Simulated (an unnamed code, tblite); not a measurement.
# Mn tetrapyrazinoporphyrazine (C24H8MnN16): spin-state energies by level

Aim: set other spin states of Mn tetrapyrazinoporphyrazine (C24H8MnN16) against its quartet, on many levels of theory.

Program: unnamed code, Gaussian basis. Level of theory: as each input shows. These are calculated values, not measurements.

Levels to be run: sextet, relaxed (GFN1-xTB, GFN2-xTB, PBE0-D4/def2-TZVP, PBE-D4/def2-TZVP, r2SCAN-D4/def2-TZVP, r2SCANh-D4/def2-TZVP, revPBE-D4/def2-TZVP, HF/STO-3G, MP2/def2-SVP); doublet, relaxed (GFN1-xTB, GFN2-xTB, PBE0-D4/def2-TZVP, PBE-D4/def2-TZVP, r2SCAN-D4/def2-TZVP, r2SCANh-D4/def2-TZVP, revPBE-D4/def2-TZVP, HF/STO-3G, MP2/def2-SVP); the quartet's energies come from earlier runs.

### Step 1. The geometry

The quartet was relaxed beforehand with PBE-D4/def2-SVP.

49 atoms, charge 0, spin multiplicity 4.

Atoms are counted from 1 here; the program's logs count them from 0.

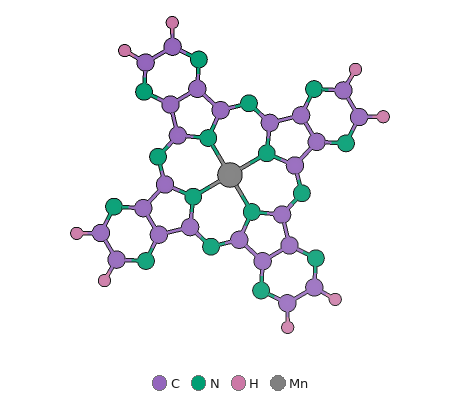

The geometry (carbon purple, nitrogen teal, hydrogen pink, manganese grey).

Formally the metal is d5. No spin-orbit coupling is included.

### Step 2. Relaxing the sextet

in.yaml reads:

```yaml
crystal:
  periodic: [false, false, false]
  atoms:
    - {symbol: C, position_ang: [0.700227, 6.405563, -0.003164]}
    - {symbol: C, position_ang: [-0.726790, 6.402763, -0.002187]}
    - {symbol: N, position_ang: [-1.459644, 5.285972, -0.002125]}
    - {symbol: C, position_ang: [-0.717740, 4.165558, -0.002724]}
    - {symbol: C, position_ang: [0.700298, 4.168254, -0.002873]}
    - {symbol: N, position_ang: [1.437608, 5.291766, -0.003301]}
    - {symbol: C, position_ang: [1.126163, 2.779548, -0.002080]}
    - {symbol: N, position_ang: [2.395140, 2.397316, -0.000609]}
    - {symbol: C, position_ang: [2.765469, 1.138707, 0.000173]}
    - {symbol: N, position_ang: [1.943213, 0.003679, -0.001181]}
    - {symbol: C, position_ang: [2.768574, -1.127907, -0.000607]}
    - {symbol: N, position_ang: [2.404169, -2.388711, -0.002422]}
    - {symbol: C, position_ang: [1.135510, -2.773404, -0.003625]}
    - {symbol: N, position_ang: [0.001940, -1.965230, -0.002315]}
    - {symbol: C, position_ang: [-1.129292, -2.778161, -0.001676]}
    - {symbol: N, position_ang: [-2.398198, -2.395990, 0.000897]}
    - {symbol: C, position_ang: [-2.768380, -1.137195, 0.002004]}
    - {symbol: N, position_ang: [-1.946250, -0.002406, -0.000398]}
    - {symbol: C, position_ang: [-2.771858, 1.129496, 0.000369]}
    - {symbol: N, position_ang: [-2.407013, 2.390023, -0.000927]}
    - {symbol: C, position_ang: [-1.138621, 2.775260, -0.002111]}
    - {symbol: N, position_ang: [-0.005025, 1.966796, -0.002036]}
    - {symbol: C, position_ang: [-4.173291, 0.699093, 0.003722]}
    - {symbol: N, position_ang: [-5.288317, 1.437916, 0.005532]}
    - {symbol: C, position_ang: [-6.410424, 0.700173, 0.009335]}
    - {symbol: C, position_ang: [-6.408398, -0.718296, 0.011585]}
    - {symbol: N, position_ang: [-5.284368, -1.453087, 0.009513]}
    - {symbol: C, position_ang: [-4.171204, -0.711354, 0.005310]}
    - {symbol: C, position_ang: [-0.703096, -4.166878, -0.003039]}
    - {symbol: N, position_ang: [-1.440004, -5.290626, -0.001717]}
    - {symbol: C, position_ang: [-0.702323, -6.404311, -0.002017]}
    - {symbol: C, position_ang: [0.724636, -6.401135, -0.003466]}
    - {symbol: N, position_ang: [1.457041, -5.283983, -0.004608]}
    - {symbol: C, position_ang: [0.714888, -4.163835, -0.004467]}
    - {symbol: C, position_ang: [4.170234, -0.697676, 0.001794]}
    - {symbol: N, position_ang: [5.285194, -1.436606, 0.003038]}
    - {symbol: C, position_ang: [6.407246, -0.698888, 0.004484]}
    - {symbol: C, position_ang: [6.405343, 0.719555, 0.004170]}
    - {symbol: N, position_ang: [5.281462, 1.454471, 0.003082]}
    - {symbol: C, position_ang: [4.168157, 0.712711, 0.002166]}
    - {symbol: H, position_ang: [1.241725, 7.368236, -0.003421]}
    - {symbol: H, position_ang: [-1.272064, 7.363225, -0.001744]}
    - {symbol: H, position_ang: [-7.369921, 1.246552, 0.010989]}
    - {symbol: H, position_ang: [-7.366162, -1.267160, 0.015008]}
    - {symbol: H, position_ang: [-1.244091, -7.366889, -0.000928]}
    - {symbol: H, position_ang: [1.270835, -7.361210, -0.003490]}
    - {symbol: H, position_ang: [7.366608, -1.245006, 0.005391]}
    - {symbol: H, position_ang: [7.363064, 1.267985, 0.005222]}
    - {symbol: Mn, position_ang: [-0.001573, 0.000824, -0.001827]}
basis:
  gaussian: {orbitals: def2-SVP, fitting: {mean_field: def2-universal-jkfit}}
magnetization: {spin_polarized: true, initial_magnetization: 5}
hamiltonian: {xc: pbe, dispersion: d4}
scf: {lower_state_search: "off"}
output: {orbitals: {seedname: orbitals}}
relax: {f_tol: 0.03, max_steps: 70}
```

On the command line:

```sh
$ dft run in.yaml --threads 4 --pin off --events-out ev --progress --plain --max-ram 46080MiB --backend cuda --devices 0, --max-vram 37GiB
```

Output:

```text
Functional definition: PBE
  name "PBE"
  cite "Perdew, Burke & Ernzerhof, Phys. Rev. Lett. 77, 3865 (1996) doi:10.1103/PhysRevLett.77.3865"
  parent pbe
  parameter kappa = 0.804
  parameter beta = 0.06672455060314922
  exchange = pbe_x(kappa = kappa, mu = beta*pi^2/3)
  correlation = pbe_c(beta = beta)
these checks for a lower state are left out or cut short: stability, starts, cluster_reference, orbital_swaps, neighbouring_geometries, increment
3440 factors; integrals over basis functions are off by at most 2.0e-1 eV
mean field evaluation 1: about -80037.0692 eV, gradient 9.3e1 eV
mean field evaluation 2: about -79472.8042 eV, gradient 3.3e2 eV
mean field evaluation 4: about -79846.4923 eV, gradient 2.2e2 eV
mean field evaluation 8: about -80078.0470 eV, gradient 3.0e-2 eV
mean field -80078.05685718 eV, -2942.8143106451 hartree, gradient 1.6e-6 eV, S^2 8.787513; 0 other end points of the search recorded, 0 dependent functions left out
the calculation of the forces begins
reference -80078.05695127 eV, -2942.8143141027 hartree; 147, 142 occupied and 484, 489 virtual orbitals, 3440 factors
relax step   1: F+E_penalty+E_count = -80080.80794665 eV  Δ(F+E_penalty+E_count) = +0.000e0 eV  max|allowed force component| = 5.592e-1 eV/Å  Δτ_max = 0.0000 Å  (58 SCF iters, accepted)
these checks for a lower state are left out or cut short: stability, starts, cluster_reference, orbital_swaps, neighbouring_geometries, increment
3440 factors; integrals over basis functions are off by at most 2.0e-1 eV
mean field evaluation 16: about -80078.0679 eV, gradient 1.2e0 eV
mean field -80078.08473712 eV, -2942.8153352139 hartree, gradient 1.9e-6 eV, S^2 8.787954; 0 other end points of the search recorded, 0 dependent functions left out
the calculation of the forces begins
reference -80078.08483126 eV, -2942.8153386733 hartree; 147, 142 occupied and 484, 489 virtual orbitals, 3440 factors
relax step   2: F+E_penalty+E_count = -80080.83386593 eV  Δ(F+E_penalty+E_count) = -2.592e-2 eV  max|allowed force component| = 2.708e-1 eV/Å  Δτ_max = 0.0092 Å  (39 SCF iters, accepted)
these checks for a lower state are left out or cut short: stability, starts, cluster_reference, orbital_swaps, neighbouring_geometries, increment
3440 factors; integrals over basis functions are off by at most 2.0e-1 eV
mean field evaluation 32: about -80078.0930 eV, gradient 2.7e-6 eV
mean field -80078.09301044 eV, -2942.8156392528 hartree, gradient 2.7e-6 eV, S^2 8.787930; 0 other end points of the search recorded, 0 dependent functions left out
the calculation of the forces begins
reference -80078.09310458 eV, -2942.8156427125 hartree; 147, 142 occupied and 484, 489 virtual orbitals, 3440 factors
relax step   3: F+E_penalty+E_count = -80080.84101038 eV  Δ(F+E_penalty+E_count) = -7.144e-3 eV  max|allowed force component| = 5.293e-2 eV/Å  Δτ_max = 0.0062 Å  (37 SCF iters, accepted)
these checks for a lower state are left out or cut short: stability, starts, cluster_reference, orbital_swaps, neighbouring_geometries, increment
3440 factors; integrals over basis functions are off by at most 2.0e-1 eV
mean field -80078.09294761 eV, -2942.8156369437 hartree, gradient 2.1e-6 eV, S^2 8.787811; 0 other end points of the search recorded, 0 dependent functions left out
the calculation of the forces begins
reference -80078.09304174 eV, -2942.8156404029 hartree; 147, 142 occupied and 484, 489 virtual orbitals, 3440 factors
relax step   4: F+E_penalty+E_count = -80080.84114597 eV  Δ(F+E_penalty+E_count) = -1.356e-4 eV  max|allowed force component| = 1.198e-2 eV/Å  Δτ_max = 0.0013 Å  (27 SCF iters, accepted)
Total energy: -80080.84124010 eV, -2942.9166348299 hartree
Atom 0 at     0.703436     6.397166    -0.002849 Å, force     0.007483    -0.002201    -0.009365 eV/Å
Atom 1 at    -0.728671     6.394597    -0.003489 Å, force    -0.007351    -0.003087     0.008982 eV/Å
Atom 2 at    -1.461051     5.281283    -0.002562 Å, force     0.003143     0.002783    -0.002420 eV/Å
Atom 3 at    -0.720169     4.156284    -0.002029 Å, force     0.001610    -0.003738     0.000007 eV/Å
Atom 4 at     0.703433     4.158765    -0.002117 Å, force    -0.002060    -0.001673    -0.000188 eV/Å
Atom 5 at     1.440115     5.286782    -0.002663 Å, force    -0.003283     0.001389     0.002056 eV/Å
Atom 6 at     1.131023     2.781877    -0.001199 Å, force    -0.001052     0.004409     0.001011 eV/Å
Atom 7 at     2.408153     2.399872    -0.000527 Å, force    -0.005262     0.002740    -0.000124 eV/Å
Atom 8 at     2.776934     1.147084    -0.000088 Å, force    -0.000817    -0.008925     0.000421 eV/Å
Atom 9 at     1.958500     0.003610    -0.000760 Å, force    -0.004402     0.003251    -0.000598 eV/Å
Atom 10 at     2.780254    -1.135971    -0.000567 Å, force     0.004599     0.003436     0.000233 eV/Å
Atom 11 at     2.416839    -2.390711    -0.001380 Å, force    -0.009242     0.001825     0.000094 eV/Å
Atom 12 at     1.140281    -2.776024    -0.001685 Å, force     0.003563    -0.009652     0.000142 eV/Å
Atom 13 at     0.002359    -1.959884    -0.000330 Å, force    -0.003207     0.010225     0.000204 eV/Å
Atom 14 at    -1.133886    -2.780422     0.000004 Å, force     0.001520    -0.004280    -0.000098 eV/Å
Atom 15 at    -2.411006    -2.398421     0.001824 Å, force     0.005307    -0.002303     0.000131 eV/Å
Atom 16 at    -2.779767    -1.145611     0.002406 Å, force     0.000356     0.008080    -0.000310 eV/Å
Atom 17 at    -1.961366    -0.002148     0.000463 Å, force     0.004113    -0.002603    -0.000091 eV/Å
Atom 18 at    -2.783157     1.137457     0.001333 Å, force    -0.003230    -0.004753     0.000280 eV/Å
Atom 19 at    -2.419659     2.392147     0.000254 Å, force     0.007895    -0.000241    -0.000006 eV/Å
Atom 20 at    -1.143147     2.777547    -0.000922 Å, force    -0.002723     0.008257     0.000721 eV/Å
Atom 21 at    -0.005214     1.961369    -0.000447 Å, force     0.002732    -0.009947    -0.000835 eV/Å
Atom 22 at    -4.179696     0.699703     0.004117 Å, force     0.001420     0.000996    -0.000060 eV/Å
Atom 23 at    -5.297678     1.438126     0.005963 Å, force    -0.001676    -0.002953     0.001322 eV/Å
Atom 24 at    -6.416834     0.701084     0.008942 Å, force     0.000913     0.004250    -0.004951 eV/Å
Atom 25 at    -6.414531    -0.720951     0.009443 Å, force    -0.000344    -0.004486     0.006031 eV/Å
Atom 26 at    -5.293277    -1.454647     0.007715 Å, force    -0.000031     0.003023    -0.001407 eV/Å
Atom 27 at    -4.177338    -0.712752     0.004946 Å, force    -0.000954    -0.000320    -0.000224 eV/Å
Atom 28 at    -0.706263    -4.157304    -0.001465 Å, force     0.002086     0.001629     0.000289 eV/Å
Atom 29 at    -1.442897    -5.285351    -0.001542 Å, force     0.003228    -0.001420    -0.000155 eV/Å
Atom 30 at    -0.706175    -6.395711    -0.002767 Å, force    -0.007717     0.002400     0.000233 eV/Å
Atom 31 at     0.725924    -6.393093    -0.003855 Å, force     0.007518     0.003431    -0.000684 eV/Å
Atom 32 at     1.458260    -5.279742    -0.003816 Å, force    -0.003171    -0.003080     0.000166 eV/Å
Atom 33 at     0.717335    -4.154781    -0.002592 Å, force    -0.001732     0.004102     0.000096 eV/Å
Atom 34 at     4.176815    -0.698261     0.000771 Å, force    -0.001598    -0.000858    -0.000226 eV/Å
Atom 35 at     5.294768    -1.436727     0.001668 Å, force     0.001780     0.003009    -0.002923 eV/Å
Atom 36 at     6.413951    -0.699719     0.002658 Å, force    -0.000704    -0.004295     0.011983 eV/Å
Atom 37 at     6.411691     0.722317     0.003981 Å, force     0.000704     0.004598    -0.011890 eV/Å
Atom 38 at     5.290464     1.456057     0.002578 Å, force     0.000000    -0.003164     0.002666 eV/Å
Atom 39 at     4.174500     0.714190     0.001170 Å, force     0.000948     0.000614     0.000058 eV/Å
Atom 40 at     1.243493     7.360932    -0.004222 Å, force    -0.002238     0.002206     0.002735 eV/Å
Atom 41 at    -1.272329     7.356311    -0.003165 Å, force     0.002215     0.002204    -0.002536 eV/Å
Atom 42 at    -7.377186     1.246212     0.010302 Å, force    -0.001551    -0.001450     0.001172 eV/Å
Atom 43 at    -7.373222    -1.269050     0.012579 Å, force    -0.001266     0.001647    -0.002145 eV/Å
Atom 44 at    -1.246216    -7.359482    -0.002886 Å, force     0.002268    -0.002356    -0.000092 eV/Å
Atom 45 at     1.269635    -7.354770    -0.004914 Å, force    -0.002216    -0.002416     0.000192 eV/Å
Atom 46 at     7.374298    -1.244873     0.004650 Å, force     0.001269     0.001563    -0.003576 eV/Å
Atom 47 at     7.370420     1.270379     0.004149 Å, force     0.000956    -0.001754     0.003383 eV/Å
Atom 48 at    -0.001446     0.000749    -0.000381 Å, force     0.000203    -0.000114     0.000298 eV/Å
Dipole moment:     0.000021     0.000013     0.000713 e Å
Checks for a lower state left out: stability, starts, cluster_reference, orbital_swaps, neighbouring_geometries, increment
```

Run time: 21 s. Hardware: 1 × H100 (card shared with other runs) with 4 threads of AMD EPYC 7R13, shared host; peak host memory 1.2 GiB.

Step by step:

| step | energy from step 1 (eV) | largest force component (eV/Å) |
| --- | --- | --- |
| 1 | 0.0000 | 0.5592 |
| 2 | -0.0259 | 0.2708 |
| 3 | -0.0331 | 0.0529 |
| 4 | -0.0332 | 0.0120 |

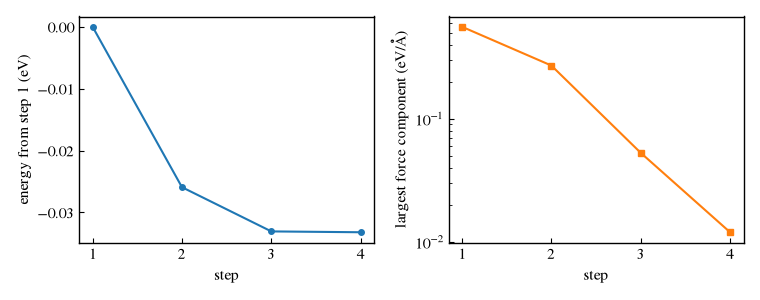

Energy and force, step by step.

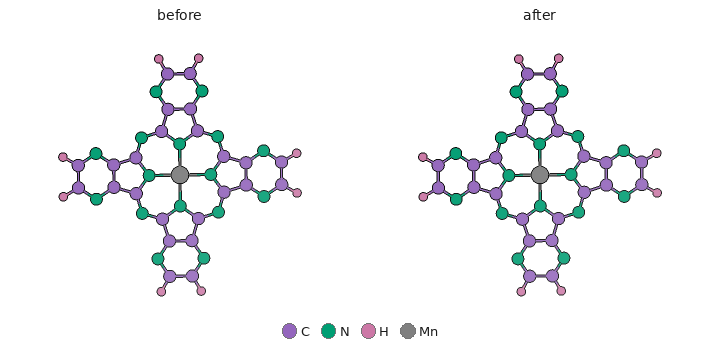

The geometry before (left) and after (right).

Close pairs (by a distance rule), those that changed most:

| bond | before (Å) | after (Å) | change (Å) |
| --- | --- | --- | --- |
| N18–Mn49 | 1.945 | 1.960 | +0.015 |
| N10–Mn49 | 1.945 | 1.960 | +0.015 |
| C15–C29 | 1.453 | 1.442 | -0.011 |
| C5–C7 | 1.453 | 1.442 | -0.011 |
| C13–C34 | 1.453 | 1.442 | -0.010 |
| C4–C21 | 1.453 | 1.442 | -0.010 |
| C7–N22 | 1.393 | 1.402 | +0.009 |
| N14–C15 | 1.393 | 1.402 | +0.009 |

### Step 3. Sextet, GFN1-xTB

Tight binding, by tblite at 300 K electronic temperature and without a spin-polarisation term:

```python
tblite.interface.Calculator('GFN1-xTB', numbers, positions, charge=0, uhf=5).singlepoint()
```

Energy -2947.7488 eV.

### Step 4. Sextet, GFN2-xTB

Tight binding, by tblite at 300 K electronic temperature and without a spin-polarisation term:

```python
tblite.interface.Calculator('GFN2-xTB', numbers, positions, charge=0, uhf=5).singlepoint()
```

Energy -2860.8174 eV.

### Step 5. Sextet, PBE0-D4/def2-TZVP

start.molden holds the orbitals of an earlier run on this state, given as this run's starting guess.

in.yaml reads:

```yaml
crystal:
  periodic: [false, false, false]
  atoms:
    - {symbol: C, position_ang: [0.703436, 6.397166, -0.002849]}
    - {symbol: C, position_ang: [-0.728671, 6.394597, -0.003489]}
    - {symbol: N, position_ang: [-1.461051, 5.281283, -0.002562]}
    - {symbol: C, position_ang: [-0.720169, 4.156284, -0.002029]}
    - {symbol: C, position_ang: [0.703433, 4.158765, -0.002117]}
    - {symbol: N, position_ang: [1.440115, 5.286782, -0.002663]}
    - {symbol: C, position_ang: [1.131023, 2.781877, -0.001199]}
    - {symbol: N, position_ang: [2.408153, 2.399872, -0.000527]}
    - {symbol: C, position_ang: [2.776934, 1.147084, -0.000088]}
    - {symbol: N, position_ang: [1.958500, 0.003610, -0.000760]}
    - {symbol: C, position_ang: [2.780254, -1.135971, -0.000567]}
    - {symbol: N, position_ang: [2.416839, -2.390711, -0.001380]}
    - {symbol: C, position_ang: [1.140281, -2.776024, -0.001685]}
    - {symbol: N, position_ang: [0.002359, -1.959884, -0.000330]}
    - {symbol: C, position_ang: [-1.133886, -2.780422, 0.000004]}
    - {symbol: N, position_ang: [-2.411006, -2.398421, 0.001824]}
    - {symbol: C, position_ang: [-2.779767, -1.145611, 0.002406]}
    - {symbol: N, position_ang: [-1.961366, -0.002148, 0.000463]}
    - {symbol: C, position_ang: [-2.783157, 1.137457, 0.001333]}
    - {symbol: N, position_ang: [-2.419659, 2.392147, 0.000254]}
    - {symbol: C, position_ang: [-1.143147, 2.777547, -0.000922]}
    - {symbol: N, position_ang: [-0.005214, 1.961369, -0.000447]}
    - {symbol: C, position_ang: [-4.179696, 0.699703, 0.004117]}
    - {symbol: N, position_ang: [-5.297678, 1.438126, 0.005963]}
    - {symbol: C, position_ang: [-6.416834, 0.701084, 0.008942]}
    - {symbol: C, position_ang: [-6.414531, -0.720951, 0.009443]}
    - {symbol: N, position_ang: [-5.293277, -1.454647, 0.007715]}
    - {symbol: C, position_ang: [-4.177338, -0.712752, 0.004946]}
    - {symbol: C, position_ang: [-0.706263, -4.157304, -0.001465]}
    - {symbol: N, position_ang: [-1.442897, -5.285351, -0.001542]}
    - {symbol: C, position_ang: [-0.706175, -6.395711, -0.002767]}
    - {symbol: C, position_ang: [0.725924, -6.393093, -0.003855]}
    - {symbol: N, position_ang: [1.458260, -5.279742, -0.003816]}
    - {symbol: C, position_ang: [0.717335, -4.154781, -0.002592]}
    - {symbol: C, position_ang: [4.176815, -0.698261, 0.000771]}
    - {symbol: N, position_ang: [5.294768, -1.436727, 0.001668]}
    - {symbol: C, position_ang: [6.413951, -0.699719, 0.002658]}
    - {symbol: C, position_ang: [6.411691, 0.722317, 0.003981]}
    - {symbol: N, position_ang: [5.290464, 1.456057, 0.002578]}
    - {symbol: C, position_ang: [4.174500, 0.714190, 0.001170]}
    - {symbol: H, position_ang: [1.243493, 7.360932, -0.004222]}
    - {symbol: H, position_ang: [-1.272329, 7.356311, -0.003165]}
    - {symbol: H, position_ang: [-7.377186, 1.246212, 0.010302]}
    - {symbol: H, position_ang: [-7.373222, -1.269050, 0.012579]}
    - {symbol: H, position_ang: [-1.246216, -7.359482, -0.002886]}
    - {symbol: H, position_ang: [1.269635, -7.354770, -0.004914]}
    - {symbol: H, position_ang: [7.374298, -1.244873, 0.004650]}
    - {symbol: H, position_ang: [7.370420, 1.270379, 0.004149]}
    - {symbol: Mn, position_ang: [-0.001446, 0.000749, -0.000381]}
basis:
  gaussian: {orbitals: def2-TZVP, fitting: {mean_field: def2-universal-jkfit}, initial_orbitals: start.molden}
magnetization: {spin_polarized: true, initial_magnetization: 5}
hamiltonian: {xc: pbe0, dispersion: d4}
scf: {omitted_lower_state_checks: [starts]}
output: {orbitals: {seedname: orbitals}}
```

Same command.

Output, cut to the lines that bear on the results:

```text
Functional definition: PBE0
  name "PBE0"
  cite "Adamo & Barone, J. Chem. Phys. 110, 6158 (1999) doi:10.1063/1.478522"
  cite "Perdew, Burke & Ernzerhof, Phys. Rev. Lett. 77, 3865 (1996) doi:10.1103/PhysRevLett.77.3865"
  parent pbe
[...]
3440 factors; integrals over basis functions are off by at most 4.1e-1 eV
[...]
mean field -80134.17892939 eV, -2944.8767587577 hartree, gradient 7.0e-6 eV, S^2 8.818444; 0 other end points of the search recorded, 0 dependent functions left out
reference -80134.17900650 eV, -2944.8767615915 hartree; 147, 142 occupied and 1186, 1191 virtual orbitals, 3440 factors
Total energy: -80136.56137758 eV, -2944.9643121137 hartree
Checks for a lower state left out: starts
```

Run time: 26 s. Hardware: 1 × H100 (card shared with other runs) with 4 threads of AMD EPYC 7R13, shared host; peak host memory 2.4 GiB.

Report: HOMO -4.98 eV, LUMO -4.18 eV (over both spins); ⟨S²⟩ 8.818 (pure: 8.75).

### Step 6. Sextet, PBE-D4/def2-TZVP

Changes to in.yaml since step 5:

```diff
@@ -55,3 +55,3 @@
 magnetization: {spin_polarized: true, initial_magnetization: 5}
-hamiltonian: {xc: pbe0, dispersion: d4}
+hamiltonian: {xc: pbe, dispersion: d4}
 scf: {omitted_lower_state_checks: [starts]}
```

Same command.

Output, cut to the lines that bear on the results:

```text
Functional definition: PBE
  name "PBE"
  cite "Perdew, Burke & Ernzerhof, Phys. Rev. Lett. 77, 3865 (1996) doi:10.1103/PhysRevLett.77.3865"
  parent pbe
[...]
3440 factors; integrals over basis functions are off by at most 4.1e-1 eV
[...]
mean field -80134.28142977 eV, -2944.8805255773 hartree, gradient 4.0e-6 eV, S^2 8.788016; 0 other end points of the search recorded, 0 dependent functions left out
reference -80134.28153512 eV, -2944.8805294486 hartree; 147, 142 occupied and 1186, 1191 virtual orbitals, 3440 factors
Total energy: -80137.02973344 eV, -2944.9815238741 hartree
Checks for a lower state left out: starts
```

Wall time 21 s (1 × H100 (card shared with other runs) with 4 threads of AMD EPYC 7R13, shared host); peak host memory 2.3 GiB.

From the report: HOMO -4.37 eV, LUMO -5.08 eV (over both spins; with the spin held, an empty level of the minority spin lies below the top filled one); ⟨S²⟩ 8.788 (pure: 8.75).

### Step 7. Sextet, r2SCAN-D4/def2-TZVP

Changes to in.yaml since step 6:

```diff
@@ -55,3 +55,3 @@
 magnetization: {spin_polarized: true, initial_magnetization: 5}
-hamiltonian: {xc: pbe, dispersion: d4}
+hamiltonian: {xc: r2scan, dispersion: d4}
 scf: {omitted_lower_state_checks: [starts]}
```

Launched as before.

Output, cut to the lines that bear on the results:

```text
Functional definition: r2SCAN
  name "r2SCAN"
  cite "Furness, Kaplan, Ning, Perdew & Sun, J. Phys. Chem. Lett. 11, 8208 (2020) doi:10.1021/acs.jpclett.0c02405"
  cite "Furness, Kaplan, Ning, Perdew & Sun, J. Phys. Chem. Lett. 11, 9248 (2020) doi:10.1021/acs.jpclett.0c03077"
  parent r2scan
[...]
3440 factors; integrals over basis functions are off by at most 4.1e-1 eV
[...]
mean field -80170.47873408 eV, -2946.2107519752 hartree, gradient 9.8e-6 eV, S^2 8.809874; 0 other end points of the search recorded, 0 dependent functions left out
reference -80170.47877020 eV, -2946.2107533025 hartree; 147, 142 occupied and 1186, 1191 virtual orbitals, 3440 factors
Total energy: -80171.30004477 eV, -2946.2409345863 hartree
Checks for a lower state left out: starts
```

Run time: 25 s. Hardware: 1 × H100 (card shared with other runs) with 4 threads of AMD EPYC 7R13, shared host; peak host memory 2.7 GiB.

From the report: HOMO -4.47 eV, LUMO -4.85 eV (over both spins; with the spin held, an empty level of the minority spin lies below the top filled one); ⟨S²⟩ 8.810 (pure: 8.75).

[end of part 1 of 4]
